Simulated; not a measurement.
# Field-gradient calculation, with input and output: Na₄BeAlSi₄ClO₁₂ (part 1 of 2)

The run: field-gradient calculation of Na₄BeAlSi₄ClO₁₂ (I-4, 23 atoms in the cell). Method and program: DFT, PBE, plane waves, PAW, no spin polarisation.

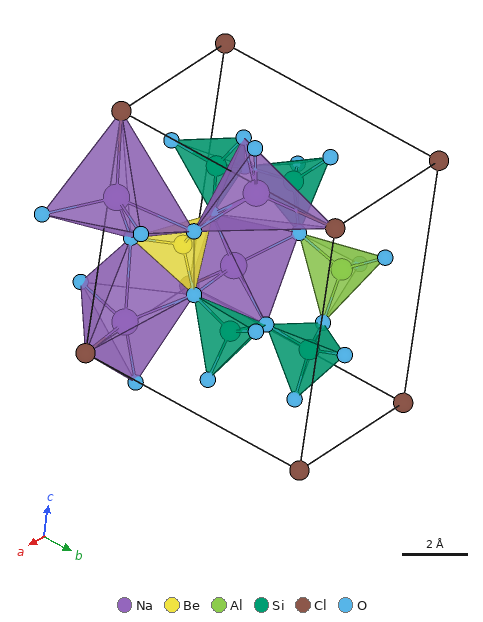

Figure 1. The input geometry (polyhedral view of the cell of the calculation, seen slightly off an axis; polyhedra are completed across the faces of the cell).

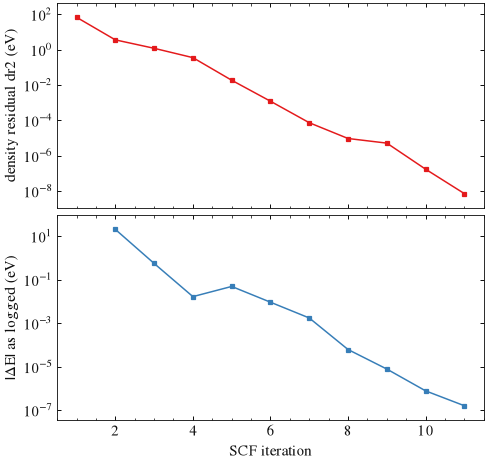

Figure 2. Convergence of the self-consistent field: density residual dr2 and size of the energy change against the SCF iteration. The residual falls at every step.

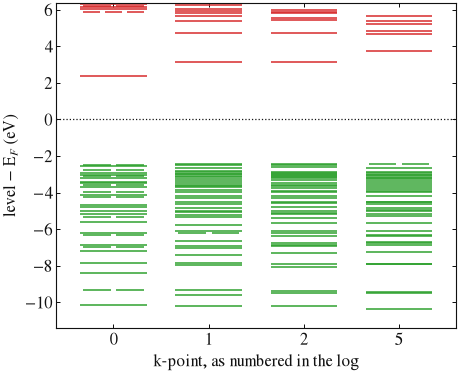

Figure 3. Kohn–Sham levels near the Fermi level (dotted) at the few k-points that the log prints; levels within 0.02 eV of each other stand side by side. Among these points the highest filled and lowest empty levels are 4.77 eV apart, which is the gap on the mesh.

These pictures come from the run below.

### Input file
```yaml
crystal:
  lattice:
    - [-4.32, 4.32, 4.4365]
    - [4.32, -4.32, 4.4365]
    - [4.32, 4.32, -4.4365]
  atoms:
    - { symbol: Na, position: [0.3754770662, 0.3314038647, 0.3479425035] }
    - { symbol: Na, position: [0.6685961353, 0.0165386389, 0.0440732015] }
    - { symbol: Na, position: [0.9834613611, 0.0275345626, 0.6520574965] }
    - { symbol: Na, position: [0.9724654374, 0.6245229338, 0.9559267985] }
    - { symbol: Be, position: [0.75, 0.25, 0.5] }
    - { symbol: Al, position: [0.25, 0.75, 0.5] }
    - { symbol: Si, position: [0.749618833, 0.5099773975, 0.2680399309] }
    - { symbol: Si, position: [0.4900226025, 0.7580625334, 0.2396414355] }
    - { symbol: Si, position: [0.2419374666, 0.4815789021, 0.7319600691] }
    - { symbol: Si, position: [0.5184210979, 0.250381167, 0.7603585645] }
    - { symbol: Cl, position: [0.0, 0.0, 0.0] }
    - { symbol: O, position: [0.570563914, 0.5887305366, 0.2835751926] }
    - { symbol: O, position: [0.4112694634, 0.694844656, 0.9818333774] }
    - { symbol: O, position: [0.305155344, 0.2869887214, 0.7164248074] }
    - { symbol: O, position: [0.7130112786, 0.429436086, 0.0181666226] }
    - { symbol: O, position: [0.6906842892, 0.9970284091, 0.3887572594] }
    - { symbol: O, position: [0.0029715909, 0.3917288503, 0.69365588] }
    - { symbol: O, position: [0.6082711497, 0.3019270298, 0.6112427406] }
    - { symbol: O, position: [0.6980729702, 0.3093157108, 0.30634412] }
    - { symbol: O, position: [0.2842900893, 0.5557728043, 0.565567161] }
    - { symbol: O, position: [0.4442271957, 0.0097943567, 0.7285172849] }
    - { symbol: O, position: [0.9902056433, 0.7187229283, 0.434432839] }
    - { symbol: O, position: [0.2812770717, 0.7157099107, 0.2714827151] }
kpoints:
  mp_grid: { grid: [3, 3, 3] }
scf:
  occupations: { method: fermi_dirac, width: 0.02 }
  initial_density: { chi_scale: 0.0 }
  lower_state_search: standard
hamiltonian:
  xc: pbe
  pseudopotentials: { kind: paw }
output:
  forces: true
  stress: true
  populations: true
  efg:
    quadrupole_moments_barn: { Na: 0.104, Be: 0.05288, Al: 0.1466, Cl: -0.08112, O: -0.02558 }
    contact_densities: true
```

Run as:
```bash
dft run input.yaml --threads 1 --pin off --max-ram 3072MiB --backend cpu --events-out ev --progress --plain --runs-dir out
```

### Output
```
Engine: dft, x86_64-unknown-linux-gnu
Pseudopotentials: kind: paw
Pseudopotential: Na, paw, valence charge 9, recommended cutoff 420 eV (normal), Na.paw
Pseudopotential: Be, paw, valence charge 2, recommended cutoff 420 eV (normal), Be.paw
Pseudopotential: Al, paw, valence charge 3, recommended cutoff 420 eV (normal), Al.paw
Pseudopotential: Si, paw, valence charge 4, recommended cutoff 420 eV (normal), Si.paw
Pseudopotential: Cl, paw, valence charge 7, recommended cutoff 420 eV (normal), Cl.paw
Pseudopotential: O, paw, valence charge 6, recommended cutoff 420 eV (normal), O.paw
Functional definition: PBE
  parameter kappa = 0.804
  parameter beta = 0.06672455060314922
  exchange = pbe_x(kappa = kappa, mu = beta*pi^2/3)
  correlation = pbe_c(beta = beta)
Crystal: 23 atoms, lattice volume = 331.183 Å³
Basis set: ecut = 420 eV, 6475 PW (Γ), exchange–correlation on 108×108×108 points (8 copies of the dense FFT grid, shifted against one another)
Bands: 91, of which v1, the nominal top of the filled ones, is band 68 counted from 1 (67 counted from 0)
Symmetry: 4 space group operations
Space group: I-4 (ITA 82), of the structure as read, at distance tolerance 6.9e-5 Å
k-points: 6 of 27 (time reversal used)
Non-local potential: Na, projectors of the file, l = 0: 3, l = 1: 2, l = 2: 1
Non-local potential: Be, projectors of the file, l = 0: 2, l = 1: 2, l = 2: 1
Non-local potential: Al, projectors of the file, l = 0: 2, l = 1: 2, l = 2: 1
Non-local potential: Si, projectors of the file, l = 0: 2, l = 1: 2, l = 2: 2
Non-local potential: Cl, projectors of the file, l = 0: 2, l = 1: 2, l = 2: 2
Non-local potential: O, projectors of the file, l = 0: 2, l = 1: 2, l = 2: 1
PAW form: soft (Blöchl's): semilocal exchange-correlation on the pseudo side does not see the compensation charge
PAW one-centre angular grid: Na, 110 points (default); XC on 64 Gauss nodes
PAW one-centre angular grid: Be, 110 points (default); XC on 64 Gauss nodes
PAW one-centre angular grid: Al, 110 points (default); XC on 64 Gauss nodes
PAW one-centre angular grid: Si, 110 points (default); XC on 64 Gauss nodes
PAW one-centre angular grid: Cl, 110 points (default); XC on 64 Gauss nodes
PAW one-centre angular grid: O, 110 points (default); XC on 64 Gauss nodes
Initial density: superposition of atomic densities (chi_scale 0, normalization cell)
Initial wavefunctions: pseudopotential atomic-orbital guess
Functional: x = pbe(κ = 0.804, μ = 0.2195149727645171), c = pbe(β = 0.06672455060314922)
SCF iter   1: F=—  HF=-17059.003813 eV  |F-HF|=—  |Δ(HF+E_count)|=         —  Δρ=1.43e-1  dr2=6.79e1  ethr=3.10e-3  ⟨swp⟩=6.0  Hψ=2366  notcnv=0  defer=24
preconditioner: auto → Resta (q_TF=auto, 2.352 Å⁻¹)  ε∞=2.4  [insulator: Δε(μ)=4.851 eV  Ē_g=19.537 eV  σ=0.020 eV  W_gap=1.00  n_scr=78 (ndim 8)  ℏωp=23.1 eV  f_vac=0.022  D(μ)=0.00/eV (n_scr^D=0)  ε∞_Penn≈2.4]
SCF iter   2: F=—  HF=-17038.736354 eV  |F-HF|=—  |Δ(HF+E_count)|=    2.03e1  Δρ=4.92e-2  dr2=3.57e0  ethr=3.10e-3  ⟨swp⟩=3.8  Hψ=1175  notcnv=0  defer=102
SCF iter   3: F=—  HF=-17038.182193 eV  |F-HF|=—  |Δ(HF+E_count)|=   5.54e-1  Δρ=2.24e-2  dr2=1.19e0  ethr=2.63e-3  ⟨swp⟩=2.0  Hψ=666  notcnv=0  defer=102
SCF iter   4: F=—  HF=-17038.165723 eV  |F-HF|=—  |Δ(HF+E_count)|=   1.65e-2  Δρ=1.19e-2  dr2=3.52e-1  ethr=8.75e-4  ⟨swp⟩=2.0  Hψ=666  notcnv=0  defer=102
SCF iter   5: F=—  HF=-17038.117332 eV  |F-HF|=—  |Δ(HF+E_count)|=   4.84e-2  Δρ=2.01e-3  dr2=1.85e-2  ethr=2.59e-4  ⟨swp⟩=2.5  Hψ=720  notcnv=0  defer=102
SCF iter   6: F=—  HF=-17038.126457 eV  |F-HF|=—  |Δ(HF+E_count)|=   9.13e-3  Δρ=4.97e-4  dr2=1.20e-3  ethr=1.36e-5  ⟨swp⟩=2.8  Hψ=729  notcnv=0  defer=102
SCF iter   7: F=—  HF=-17038.128176 eV  |F-HF|=—  |Δ(HF+E_count)|=   1.72e-3  Δρ=1.32e-4  dr2=7.29e-5  ethr=8.86e-7  ⟨swp⟩=2.0  Hψ=792  notcnv=0  defer=102
SCF iter   8: F=—  HF=-17038.128115 eV  |F-HF|=—  |Δ(HF+E_count)|=   6.10e-5  Δρ=5.62e-5  dr2=9.32e-6  ethr=5.36e-8  ⟨swp⟩=2.0  Hψ=814  notcnv=0  defer=102
SCF iter   9: F=—  HF=-17038.128123 eV  |F-HF|=—  |Δ(HF+E_count)|=   7.72e-6  Δρ=4.54e-5  dr2=5.10e-6  ethr=6.86e-9  ⟨swp⟩=2.0  Hψ=737  notcnv=0  defer=102
SCF iter  10: F=—  HF=-17038.128122 eV  |F-HF|=—  |Δ(HF+E_count)|=   7.68e-7  Δρ=7.38e-6  dr2=1.70e-7  ethr=3.75e-9  ⟨swp⟩=2.0  Hψ=703  notcnv=0  defer=102
SCF iter  11: F=-17038.128122 eV  HF=-17038.128122 eV  |F-HF|=9.19e-9  |Δ(HF+E_count)|=   1.59e-7  Δρ=1.52e-6  dr2=7.04e-9  ethr=7.35e-11  ⟨swp⟩=16.3  Hψ=3339  notcnv=0
SCF 1 converged in 11 iterations: F = -17038.128122 eV  dr2 = 7.04e-9
  greatest PAW one-centre occupation: 0.999 electrons in one spin orbital (limit 2), on the Na atom at site 2 (counted from 0), in its partial waves of l = 0
SCF converged after 11 iterations
Free energy (F): -17038.128122 eV
Harris-Foulkes:  -17038.128122 eV  (|F-HF|=9.19e-9)
Internal energy: -17038.128122 eV  (E = F + TS)
E sigma→0 (E₀):  -17038.128122 eV
Fermi energy:    4.417193 eV
--- Per-component energies (eV) ---
  E_band       = -1249.487015
  E_kinetic    = 3013.157137
  E_local      = -11847.266591  (includes V_loc(G=0)·N_el)
  E_nonlocal   = 1176.792433
  E_hartree    = 4363.081618
  E_xc         = -1442.895369
  E_vxc        = -1707.518129  (∫ρ·V_xc dr)
  E_paw        = -6196.884677  (= ΣΔE_a)
  E_vpaw       = -610.848102  (= ΣTr[D̂ρ^β])
  E_aug_tail   = 0.030783  (compensation charges beyond the density's cutoff)
  E_ewald      = -6104.143458
  E_smearing   = -0.000000  (= −TS)
  E_closure    = 0.000000  (closes the sum)
  Σ components = -17038.128122   (vs F -17038.128122, Δ=0.00e0)
--- Forces (eV/Å), atoms counted from 1 ---
  atom   1  Na    -0.00078998    -0.00038161     0.00002622
  atom   2  Na    -0.00038161     0.00078998    -0.00002622
  atom   3  Na     0.00078998     0.00038161     0.00002622
  atom   4  Na     0.00038161    -0.00078998    -0.00002622
  atom   5  Be     0.00000000     0.00000000    -0.00000000
  atom   6  Al    -0.00000000     0.00000000     0.00000000
  atom   7  Si     0.00180259    -0.00319538    -0.00864703
  atom   8  Si    -0.00319538    -0.00180259     0.00864703
  atom   9  Si    -0.00180259     0.00319538    -0.00864703
  atom  10  Si     0.00319538     0.00180259     0.00864703
  atom  11  Cl     0.00000000     0.00000000    -0.00000000
  atom  12  O     -0.00361430    -0.00341564    -0.00709631
  atom  13  O     -0.00341564     0.00361430     0.00709631
  atom  14  O      0.00361430     0.00341564    -0.00709631
  atom  15  O      0.00341564    -0.00361430     0.00709631
  atom  16  O      0.00352248     0.00117766     0.00008232
  atom  17  O      0.00117766    -0.00352248    -0.00008232
  atom  18  O     -0.00352248    -0.00117766     0.00008232
  atom  19  O     -0.00117766     0.00352248    -0.00008232
  atom  20  O      0.00721490    -0.01139242     0.00934219
  atom  21  O     -0.01139242    -0.00721490    -0.00934219
  atom  22  O     -0.00721490     0.01139242     0.00934219
  atom  23  O      0.01139242     0.00721490    -0.00934219
  max |Σ_I F_I| component: 1.73e-17 eV/Å
--- Stress (GPa, compression-positive) ---
        1.758244      -0.000005       0.000000
        0.000005       1.758244      -0.000000
        0.000000      -0.000000       1.872574
  P = ⅓ Tr σ = 1.7964 GPa (17.964 kbar)
```

The run behind this (23 atoms in its input) took 19 s (wall time) on one thread of Intel Xeon Platinum 8559C (Emerald Rapids), with a peak memory of 0.69 GiB. The host was shared, and the program was a development build.
